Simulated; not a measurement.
Single-point calculation of InAs

InAs (Fm-3m, 2 atoms in the cell), computed with DFT, r2SCAN, paw_fr, spin-orbit coupling.

The structure derives from a Materials Project entry. Figures and captions count atoms from 1; the log counts them from 0 in places.

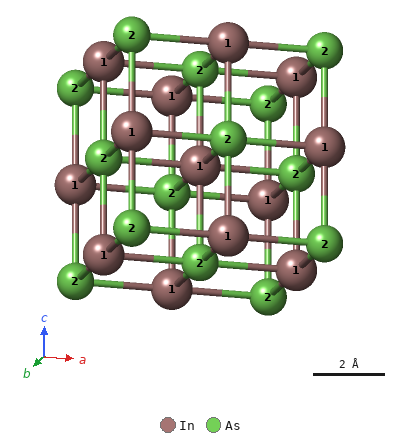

Figure 1. The structure as given in the input (ball-and-stick view of the cell 4 times as large as that of the calculation, set on its symmetry axes, seen at an oblique angle; atoms are numbered from 1 in the order of the input).

The input:
```yaml
crystal:
  lattice:
    - [0.0, 2.8421177638, 2.8421177638]
    - [2.8421177638, 0.0, 2.8421177638]
    - [2.8421177638, 2.8421177638, 0.0]
  atoms:
    - { symbol: In, position: [0.5, 0.5, 0.5] }
    - { symbol: As, position: [0.0, 0.0, 0.0] }
kpoints:
  mp_grid: { grid: [11, 11, 11] }
hamiltonian:
  xc: r2scan
  pseudopotentials: { kind: paw_fr }
scf:
  occupations: { method: gaussian, width: 0.1 }
output:
  forces: true
  eigenvalues: true
  stress: true
magnetization:
  noncollinear: true
  spin_orbit: true
```

Run as:
```bash
dft run input.yaml --threads 1 --pin off --max-ram 3072MiB --backend cpu --events-out ev --progress --plain --runs-dir out
```

The program's output:
```
Engine: dft, aarch64-unknown-linux-gnu
Pseudopotentials: kind: paw_fr
Pseudopotential: In, paw_fr, valence charge 13, recommended cutoff 500 eV (meta_gga), In.paw#standard-fr
Pseudopotential: As, paw_fr, valence charge 15, recommended cutoff 500 eV (meta_gga), As.paw#standard-fr
Functional definition: r2SCAN
  parameter k0 = 0.174
  parameter k1 = 0.065
  parameter a1 = 4.9479
  exchange = r2scan_x(k0 = k0, k1 = k1, a1 = a1)
  correlation = r2scan_c
non-collinear run that drives no moment, with spin-orbit: no starting moment large enough to seed its density (crystal.atoms[].spin), no starting occupations that ask for one, no magnetisation constraint and no magnetic field, so the semilocal B_xc is pinned to zero
Crystal: 2 atoms, lattice volume = 45.915 Å³
Basis set: ecut = 500 eV, 1211 PW (Γ), exchange–correlation on 120×120×120 points (64 copies of the dense FFT grid, shifted against one another)
Bands: 36, of which v1, the nominal top of the filled ones, is band 28 counted from 1 (27 counted from 0)
Symmetry: 48 space group operations + 48 with time reversal
Magnetic group: BNS 225.117 (UNI 1619), of the structure as read, at distance tolerance 3.6e-5 Å
k-points: 56 of 1331
Projection manifold: j_resolved (fully-relativistic pseudo-atomic orbitals)
Non-local potential: In, projectors of the file, l = 0: 2, l = 1: 4, l = 2: 4, l = 3: 4
Non-local potential: As, projectors of the file, l = 0: 2, l = 1: 4, l = 2: 6, l = 3: 2
PAW form: soft (Blöchl's): semilocal exchange-correlation on the pseudo side does not see the compensation charge
PAW frozen core: In, regenerated for the run's functional (the file was generated under x = pbe(κ = 0.804, μ = 0.2195149727645171), c = pbe(β = 0.06672455060314922))
PAW frozen core: As, regenerated for the run's functional (the file was generated under x = pbe(κ = 0.804, μ = 0.2195149727645171), c = pbe(β = 0.06672455060314922))
PAW one-centre angular grid: In, 590 points (default); XC on 281 of its mesh's 2783 points in the sphere
PAW one-centre angular grid: As, 590 points (default); XC on 257 of its mesh's 2695 points in the sphere
Initial density: superposition of atomic densities (chi_scale 0.1, normalization cell, long waves kept (reshape's long-wave potential 0.00 eV rms))
Initial wavefunctions: pseudopotential atomic-orbital guess
Functional: x = r2scan, c = r2scan; τ floored in thin density (d = 2e-4 eV/Å³)
iter 1 solved again at ethr=7.70e-4 eV; its pass at ethr=3.10e-3 eV (dr2=2.16e-1 eV) is discarded
SCF iter   1: F=—  HF=-10464.014888 eV  |F-HF|=—  |Δ(HF+E_count)|=         —  Δρ=2.83e-2  dr2=2.11e-1  dr2_τ=1.02e-3  dr2_m=0.00e0 (ungated)  ethr=7.70e-4  |M|=0.00e0 ∫|m|=0.00e0 μB  |m|>n=0.0e0 m-floor=0.0e0 τ_xc=0.0e0  β_m=0.30  ⟨swp⟩=1.4  Hψ=6153  notcnv=0
preconditioner: auto → Kerker (q_TF=auto, 2.512 Å⁻¹)  [metal: Δε(μ)=0.064 eV  Ē_g=15.591 eV  σ=0.100 eV  W_gap=0.34  n_scr=14 (ndim 8)  ℏωp=23.2 eV  f_vac=0.000  D(μ)=0.73/eV (n_scr^D=0)]
spin=Noncollinear: Kerker preconditioning applied to the charge; magnetization (m_x, m_y, m_z) channels mix plain (no charge-response kernel on spin).
SCF iter   2: F=—  HF=-10464.073747 eV  |F-HF|=—  |Δ(HF+E_count)|=   5.89e-2  Δρ=2.24e-2  dr2=1.40e-1  dr2_τ=3.66e-4  dr2_m=0.00e0 (ungated)  ethr=7.55e-4  |M|=0.00e0 ∫|m|=0.00e0 μB  |m|>n=0.0e0 m-floor=0.0e0 τ_xc=0.0e0  β_m=0.65  ⟨swp⟩=2.0  Hψ=1223  notcnv=0
SCF iter   3: F=—  HF=-10464.084652 eV  |F-HF|=—  |Δ(HF+E_count)|=   1.09e-2  Δρ=2.49e-3  dr2=1.76e-3  dr2_τ=3.60e-5  dr2_m=0.00e0 (ungated)  ethr=4.99e-4  |M|=0.00e0 ∫|m|=0.00e0 μB  |m|>n=0.0e0 m-floor=0.0e0 τ_xc=0.0e0  β_m=0.72  ⟨swp⟩=2.2  Hψ=1448  notcnv=0
SCF iter   4: F=—  HF=-10464.086233 eV  |F-HF|=—  |Δ(HF+E_count)|=   1.58e-3  Δρ=1.32e-3  dr2=6.41e-4  dr2_τ=1.96e-6  dr2_m=0.00e0 (ungated)  ethr=6.27e-6  |M|=0.00e0 ∫|m|=0.00e0 μB  |m|>n=0.0e0 m-floor=0.0e0 τ_xc=0.0e0  β_m=0.75  ⟨swp⟩=2.0  Hψ=1833  notcnv=0
SCF iter   5: F=—  HF=-10464.086490 eV  |F-HF|=—  |Δ(HF+E_count)|=   2.57e-4  Δρ=4.81e-4  dr2=1.07e-4  dr2_τ=5.51e-7  dr2_m=0.00e0 (ungated)  ethr=2.29e-6  |M|=0.00e0 ∫|m|=0.00e0 μB  |m|>n=0.0e0 m-floor=0.0e0 τ_xc=0.0e0  β_m=0.80  ⟨swp⟩=2.0  Hψ=1744  notcnv=0
SCF iter   6: F=—  HF=-10464.086544 eV  |F-HF|=—  |Δ(HF+E_count)|=   5.45e-5  Δρ=9.46e-5  dr2=4.71e-6  dr2_τ=1.95e-8  dr2_m=0.00e0 (ungated)  ethr=3.82e-7  |M|=0.00e0 ∫|m|=0.00e0 μB  |m|>n=0.0e0 m-floor=0.0e0 τ_xc=0.0e0  β_m=0.90  ⟨swp⟩=3.0  Hψ=1814  notcnv=0
SCF iter   7: F=—  HF=-10464.086547 eV  |F-HF|=—  |Δ(HF+E_count)|=   2.89e-6  Δρ=3.51e-5  dr2=7.52e-7  dr2_τ=3.02e-9  dr2_m=0.00e0 (ungated)  ethr=1.68e-8  |M|=0.00e0 ∫|m|=0.00e0 μB  |m|>n=0.0e0 m-floor=0.0e0 τ_xc=0.0e0  β_m=0.88  ⟨swp⟩=3.0  Hψ=1787  notcnv=0
SCF iter   8: F=-10464.086547 eV  HF=-10464.086547 eV  |F-HF|=3.95e-9  |Δ(HF+E_count)|=   7.76e-9  Δρ=8.97e-6  dr2=5.84e-8  dr2_τ=8.33e-11  dr2_m=0.00e0 (ungated)  ethr=3.57e-10  |M|=0.00e0 ∫|m|=0.00e0 μB  |m|>n=0.0e0 m-floor=0.0e0 τ_xc=0.0e0  ⟨swp⟩=3.8  Hψ=4077  notcnv=0
SCF 1 converged in 8 iterations: F = -10464.086547 eV  dr2 = 5.84e-8
  greatest PAW one-centre occupation: 0.999 electrons in one spin orbital (limit 2), on the As atom at site 1 (counted from 0), in its partial waves of l = 2
SCF converged after 8 iterations
Magnetization: |M| = 0.0000 μB,  M = (+0.0000, +0.0000, +0.0000) μB
Absolute magnetization: 0.0000 μB (∫|m|)
  site 0: m = (+0.0000, +0.0000, +0.0000) μB, |m| = 0.0000 μB  (R = 1.17 Å)
  site 1: m = (+0.0000, +0.0000, +0.0000) μB, |m| = 0.0000 μB  (R = 1.17 Å)
Free energy (F): -10464.086547 eV
Harris-Foulkes:  -10464.086547 eV  (|F-HF|=3.95e-9)
Internal energy: -10464.082890 eV  (E = F + TS)
E sigma→0 (E₀):  -10464.084719 eV
Entropy (-TS):   -0.003657 eV (-1.829 meV/atom)
Fermi energy:    10.180158 eV
--- Per-component energies (eV) ---
  E_band       = -261.079139
  E_kinetic    = 345.883328
  E_local      = -2739.142298  (includes V_loc(G=0)·N_el)
  E_nonlocal   = -301.965724
  E_hartree    = 1353.117190
  E_xc         = -275.205867
  E_vxc        = -190.851424  (∫ρ·V_xc dr)
  E_paw        = -6019.904735  (= ΣΔE_a)
  E_vpaw       = -92.857393  (= ΣTr[D̂ρ^β])
  E_aug_tail   = 0.000002  (compensation charges beyond the density's cutoff)
  E_vtau       = 11.629440  (kinetic-family band-sum trace: ∫τ·v_τ [+ j·A + Jᵃ·Aᵃ] dr)
  E_ewald      = -2826.397859
  E_core_change = -0.466927  (= ΣΔE_core)
  E_smearing   = -0.003657  (= −TS)
  E_closure    = 0.000000  (closes the sum)
  Σ components = -10464.086547   (vs F -10464.086547, Δ=0.00e0)
--- Forces (eV/Å), atoms counted from 1 ---
  atom   1  In     0.00000000    -0.00000000     0.00000000
  atom   2  As    -0.00000000     0.00000000     0.00000000
  max |Σ_I F_I| component: 5.16e-29 eV/Å
--- Stress (GPa, compression-positive) ---
       -0.063345       0.000000      -0.000000
        0.000000      -0.063345       0.000000
        0.000000      -0.000000      -0.063345
  P = ⅓ Tr σ = -0.0633 GPa (-0.633 kbar)
--- Band table (eV; the first three rows and the last of 56) ---
  k-point 0: bands = ["-25.9801", "-25.9801", "-25.9801", "-25.9801", "-25.2526", "-25.2526", "-25.2526", "-25.2526", "-25.2466", "-25.2466", "-5.2472", "-5.2472", "-5.2472", "-5.2472", "-4.3983", "-4.3983", "-4.3983", "-4.3983", "-4.3848", "-4.3848", "-2.6236", "-2.6236", "9.6598", "9.6598", "10.0582", "10.0582", "10.0582", "10.0582", "10.2685", "10.2685", "17.8743", "17.8743", "17.8743", "17.8743", "17.9362", "17.9362"]
  k-point 1: bands = ["-25.9801", "-25.9801", "-25.9800", "-25.9800", "-25.2526", "-25.2526", "-25.2525", "-25.2525", "-25.2465", "-25.2465", "-5.2487", "-5.2487", "-5.2460", "-5.2460", "-4.4026", "-4.4026", "-4.3968", "-4.3968", "-4.3824", "-4.3824", "-2.5258", "-2.5258", "8.5180", "8.5180", "9.8155", "9.8155", "10.0723", "10.0723", "11.5199", "11.5199", "16.9843", "16.9843", "17.3588", "17.3588", "17.5861", "17.5861"]
  k-point 2: bands = ["-25.9800", "-25.9800", "-25.9798", "-25.9798", "-25.2526", "-25.2526", "-25.2522", "-25.2522", "-25.2463", "-25.2463", "-5.2527", "-5.2527", "-5.2431", "-5.2431", "-4.4146", "-4.4146", "-4.3924", "-4.3924", "-4.3756", "-4.3756", "-2.2392", "-2.2392", "6.9587", "6.9587", "9.8746", "9.8746", "10.1207", "10.1207", "12.5410", "12.5410", "15.9849", "15.9849", "16.3511", "16.3511", "16.4258", "16.4258"]
  k-point 55: bands = ["-25.9794", "-25.9794", "-25.9793", "-25.9793", "-25.2521", "-25.2521", "-25.2518", "-25.2518", "-25.2454", "-25.2454", "-5.3202", "-5.3202", "-5.2414", "-5.2414", "-4.5045", "-4.5045", "-4.3996", "-4.3996", "-4.3359", "-4.3359", "0.2238", "0.2238", "5.0755", "5.0755", "6.0729", "6.0729", "6.7727", "6.7727", "12.4514", "12.4514", "14.9399", "14.9399", "17.3231", "17.3231", "18.0807", "18.0807"]
```

Key numbers:

- outcome: converged
- space group (tolerance 0.01 Å): Fm-3m (225)
- electrons treated: 28
- free energy: −10464.0865 eV
- Fermi energy: 10.180 eV
- gap on the k-point mesh: none (metallic)
- net moment of the cell: 0.00 μB
- integrated absolute moment: 0.00 μB
- pressure: −0.06 GPa
- largest force (length of the vector): under 0.001 eV/Å
- hardware: 1 thread of Arm Neoverse V2, 24 GiB of memory available, shared host
- wall time: 36 s
- peak memory: 0.66 GiB

Remarks:

Settings chosen away from the usual ones: kpoints.mp_grid.grid set to [11, 11, 11] (from [16, 16, 16]); hamiltonian.pseudopotentials set to {"kind": "paw_fr"}; magnetization set to {"noncollinear": true, "spin_orbit": true}; basis.ecutwfc removed. These settings are looser than, or depart from, a standard set-up, so the numbers are not reference values for this system.
